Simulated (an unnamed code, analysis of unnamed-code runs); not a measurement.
# Cs2HgF4 (I4/mmm), nudged elastic band: V_Cs hop (4.1 Å) (q = 0), part 2 of 4

Aim: the barrier of one jump in Cs2HgF4 (I4/mmm) at charge 0: V_Cs hop (4.1 Å). The model is a cell of 28 host atoms with 1 Cs taken out; Cs is the atom that moves.

unnamed code; plane-wave PAW DFT, PBEsol; nudged elastic band between two relaxed defect structures.

So far: Set-up; Relaxation of the start point, charge 0.

### 3. Relaxation of the end point, charge 0

Level of this step: plane-wave PAW DFT, PBEsol; relaxation of all atoms of a defect supercell (unnamed code).

The end point is relaxed in the same cell and settings, so that the two energies compare. Atoms more than 3.2 Å from the middle of the hop start where the first relaxation left them, the nearer ones on or close to their ideal places, with small random displacements.

The input, q0_M1.end/input.yaml:

```yaml
crystal:
  lattice:
    - [0.0, -9.3073282, 0.0]
    - [9.3073282, 0.0, 0.0]
    - [-2.32683205, 2.32683205, 7.13660657]
  atoms:
    - { symbol: Cs, position: [0.17598624, 0.17607707, 0.71623072] }
    - { symbol: Cs, position: [0.32470848, 0.32465088, 0.28516386] }
    - { symbol: Hg, position: [-0.0026961, -0.00270673, 0.00018143] }
    - { symbol: F, position: [0.06669056, 0.0668499, 0.30226199] }
[... 5 atom lines left out ...]
    - { symbol: Hg, position: [-0.00337961, 0.50030166, -0.00340799] }
    - { symbol: F, position: [0.06658082, 0.5810085, 0.3014883] }
[... 1 atom line left out ...]
    - { symbol: F, position: [0.0, 0.75, 0.0] }
[... 3 atom lines left out ...]
    - { symbol: Hg, position: [0.50018786, -0.00343126, -0.00355641] }
[... 3 atom lines left out ...]
    - { symbol: F, position: [0.75, 0.0, 0.0] }
    - { symbol: Cs, position: [0.678314, 0.678314, -0.286744] }
    - { symbol: Hg, position: [0.49669688, 0.49662906, -0.01809566] }
    - { symbol: F, position: [0.57606921, 0.57580788, 0.27545396] }
[... 1 atom line left out ...]
    - { symbol: F, position: [0.5, 0.75, 0.0] }
    - { symbol: F, position: [0.75, 0.5, 0.0] }
basis:
  ecutwfc: 420
  xc_grid: 2
hamiltonian:
  xc: pbesol
kpoints:
  mp_grid: { grid: [1, 1, 1], shift: [0.25, 0.25, 0.25] }
magnetization:
  spin_polarized: true
  initial_magnetization: 1
  spin_locking: { lock_magnetization: hard }
scf:
  occupations: { method: fixed }
  max_iter: 100
output:
  forces: true
relax:
  f_tol: 0.02
  max_steps: 70
  random_displacement: { amplitude: 0.01, seed: 3818 }
```

Run with:

```bash
dft run input.yaml --threads 4 --pin off --max-ram 7536MiB --backend cpu --events-out ev --progress --plain --runs-dir out
```

Numbers of over 12 decimals in the logs are rounded to 6 here.

The log of the run:

```text
[...]
Crystal: 27 atoms, lattice volume = 618.218 Å³
Basis set: ecut = 420 eV, 12065 PW (Γ), exchange–correlation on 128×128×108 points (8 copies of the dense FFT grid, shifted against one another)
Bands: 155, of which v1, the nominal top of the filled ones, is band 128 counted from 1 (127 counted from 0)
Symmetry: 1 space group operations
k-points: 1
[...]
Starting moments: Σ|m| = 1 μB on 27 of 27 sites
[...]
SCF iter   1: F=—  HF=-106637.675145 eV  |F-HF|=—  |Δ(HF+E_count)|=         —  Δρ=9.51e-2 (↑9.17e-2 ↓9.51e-2)  dr2=1.96e2  dr2_m=1.35e-1  M=1.000 μB ∫|m|=1.063 μB  β_m=0.30  ethr=3.10e-3  ⟨swp⟩=6.0  Hψ=1148  notcnv=0  defer=48
[...]
- { symbol: F, position: [-0.000382, 0.248544, -0.006867] }
    - { symbol: F, position: [0.248692, -0.000482, -0.006708] }
    - { symbol: Cs, position: [0.170522, 0.680871, 0.706829] }
    - { symbol: Cs, position: [0.326908, 0.812414, 0.283297] }
    - { symbol: Hg, position: [-0.002130, 0.501804, 0.002726] }
    - { symbol: F, position: [0.092234, 0.557285, 0.302356] }
    - { symbol: F, position: [0.432816, 0.917513, 0.697638] }
    - { symbol: F, position: [0.018086, 0.748862, 0.004097] }
    - { symbol: F, position: [0.245182, 0.492893, -0.015193] }
    - { symbol: Cs, position: [0.680908, 0.170461, 0.706858] }
    - { symbol: Cs, position: [0.812588, 0.326704, 0.283305] }
    - { symbol: Hg, position: [0.501920, -0.002255, 0.002739] }
[...]
- { symbol: Cs, position: [0.685955, 0.685804, -0.267334] }
    - { symbol: Hg, position: [0.501051, 0.500932, -0.000998] }
    - { symbol: F, position: [0.557793, 0.557734, 0.299213] }
    - { symbol: F, position: [0.921493, 0.921294, 0.724253] }
    - { symbol: F, position: [0.478370, 0.746406, -0.012670] }
    - { symbol: F, position: [0.746564, 0.478275, -0.012522] }
[key lines of the parts left out:]
SCF converged after 4 iterations
Magnetization: 1.0000 μB (128.0000 up, 127.0000 down)
Free energy (F): -106591.940395 eV
Fermi energy:    3.556254 (↑ 3.447783, ↓ 3.556254) eV
```

The job ended after 83 s (4 threads of Intel Xeon Platinum 8488C (Sapphire Rapids), shared host; peak memory 1.3 GiB).

Relaxation path:

```csv
step,energy less that of the first step (eV),largest force component (eV/Å)
1,0.0000,0.6298
2,-0.5180,0.2086
3,-0.6107,0.1217
4,-0.6402,0.0579
5,-0.6464,0.0674
6,-0.6474,0.0414
7,-0.6477,0.0066
8,-0.6477,0.0066
```

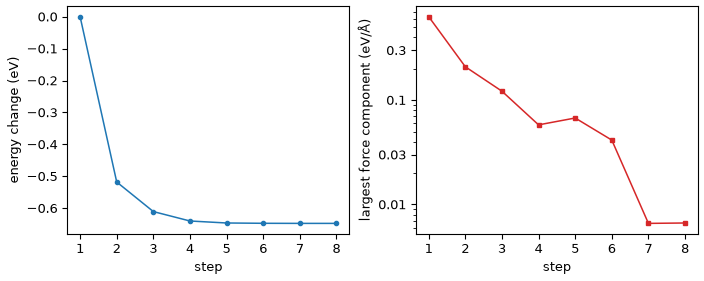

Energy and largest force along the relaxation.

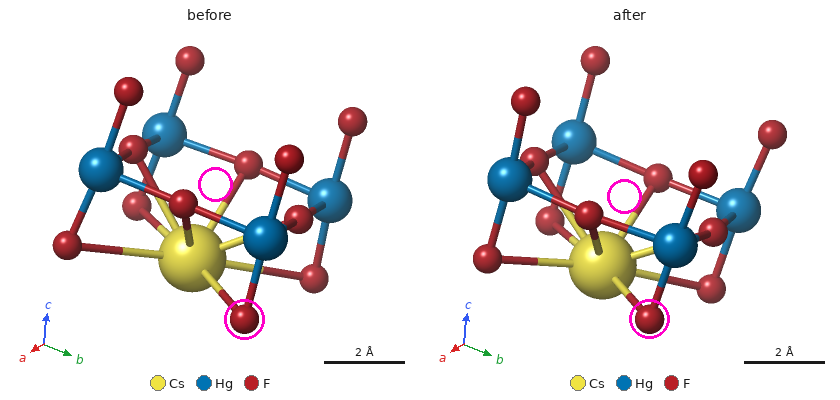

Before and after: the atoms that start within 5 Å of the centre. F25, which moves most, is ringed if it is among them. A ring with no atom in it marks the middle of the ideal hop.

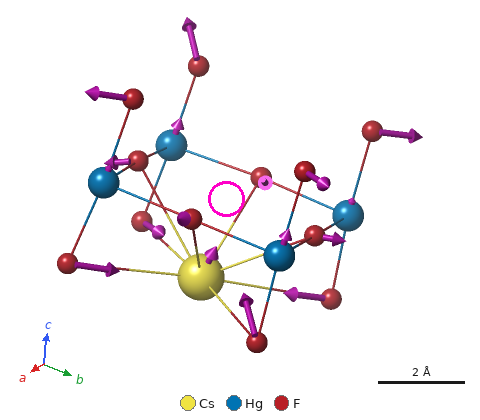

Displacements in the relaxation from the typed sites near the centre, exaggerated, the mean shift taken out; the longest in the cell stands for 0.38 Å. A ring marks the middle of the ideal hop wherever no atom is near it.

The atoms that moved most (Å, from the sites as typed, ahead of the random displacement, the mean shift of all atoms taken out):

```csv
atom,dx,dy,dz,length
F25,-0.237,0.236,0.171,0.375
F24,-0.222,0.226,0.172,0.360
F12,-0.212,-0.255,0.009,0.332
F4,0.231,-0.231,0.048,0.330
F19,0.254,0.209,0.007,0.329
F11,-0.221,-0.237,0.009,0.324
F18,0.235,0.221,0.008,0.322
F5,0.209,-0.214,0.048,0.303
```

Neighbours of Cs22 at the end:

```csv
atom,distance (Å)
F24,3.104
F26,3.111
F27,3.111
F25,3.128
F21,3.131
F13,3.131
F19,3.199
F12,3.201
F5,3.259
```

This step gave:

| Quantity | Value |
| --- | --- |
| free energy | -106591.9404 eV |
| total moment | 1 μB |
| integral of the absolute spin density | 1.111 μB |
| spin contamination | 9.45e-4 |
| r.m.s. move of the farther half of the atoms | 0.1227 Å |
| largest move from the ideal geometry of this structure, a common shift of the far atoms taken out | 0.3317 Å |

The relaxation gained 0.648 eV and ended with a largest force component of 0.0066 eV/Å. The end lies within 1 meV of the start.

(Continued in part 3 of 4.)

[Logs are printed without paths, hosts, clocks, repeated set-up lines and the standing remarks that a program may print on its own settings, such as how far it seeks lower states.]

[Hosts, paths, dates, database ids (printed as entryN), source tags and the programs' standing remarks are cut or masked in the printed files.]
